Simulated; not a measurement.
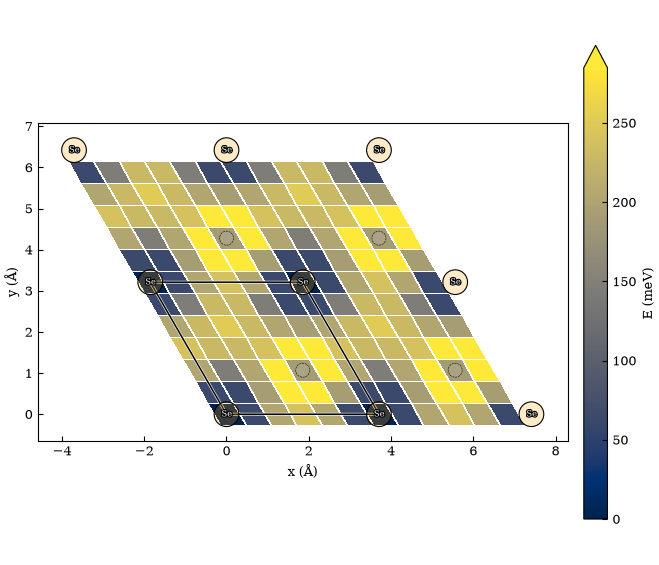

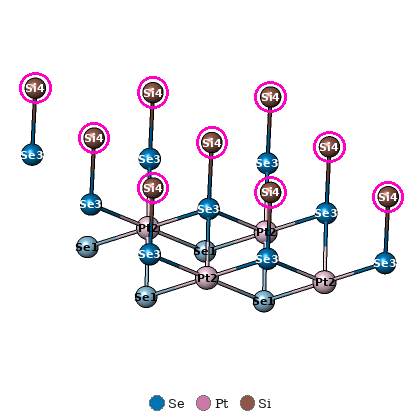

Energy landscape of Si on a two-dimensional sheet of PtSe₂ (1T type) (3 atoms of substrate and one adsorbate in a 1 × 1 cell). Si is moved over the surface cell; relaxed at each place: the height of the adsorbate's atoms; substrate rigid; the origin of the map has the adsorbate above Se3. Places are given modulo a cell vector. The map is drawn in real space over the plane of the surface. The grid has 6 × 6 points; 10 points were computed and 26 follow by symmetry. Energies are in meV, from the lowest grid point. With one adsorbate in each 1 × 1 cell, its nearest image is 3.7 Å away, so neighbouring adsorbates interact. Level of theory: DFT PBE+D3(BJ), scalar-relativistic, plane waves, PAW. Settings: cutoff 420 eV, k-mesh 9×9×1, gaussian smearing 0.05 eV, spin-polarised.

In the figure: one coloured cell a grid point, labelled circles for the atoms of the top layer and small ones for the second layer, the outline of one cell of the 2 × 2 shown, one colour for all values above the top of the scale. The second picture is the structure at the lowest point; rings mark the moved atoms.

Question: Summarise what can be read from the map.

Answer: The lowest grid point is at the top site over a surface Se atom, (0/6, 0/6) of the cell vectors. The highest grid point, (3/6, 1/6) of the cell vectors [nearest 1 Se at 2.40 Å], lies 285 meV above the lowest. At the lowest point the adsorbate has 1 Se at 2.37 Å as nearest neighbours, at the highest 1 Se at 2.40 Å. Its relaxed height above the top atom is 2.37 Å at the lowest and 1.76 Å at the highest point.

Grid values (meV):

| second ↓, first → | 0/6 | 1/6 | 2/6 | 3/6 | 4/6 | 5/6 |
| --- | --- | --- | --- | --- | --- | --- |
| 5/6 | 62 | 145 | 229 | 229 | 145 | 62 |
| 4/6 | 203 | 229 | 252 | 229 | 203 | 192 |
| 3/6 | 240 | 229 | 229 | 240 | 285 | 285 |
| 2/6 | 203 | 145 | 203 | 285 | 191 | 285 |
| 1/6 | 62 | 62 | 192 | 285 | 285 | 192 |
| 0/6 | 0 | 62 | 203 | 240 | 203 | 62 |

Time for the 10 points that were run: 41 min on 1 thread of Arm Neoverse V1 (shared host).

PAW datasets: the set soft_1.
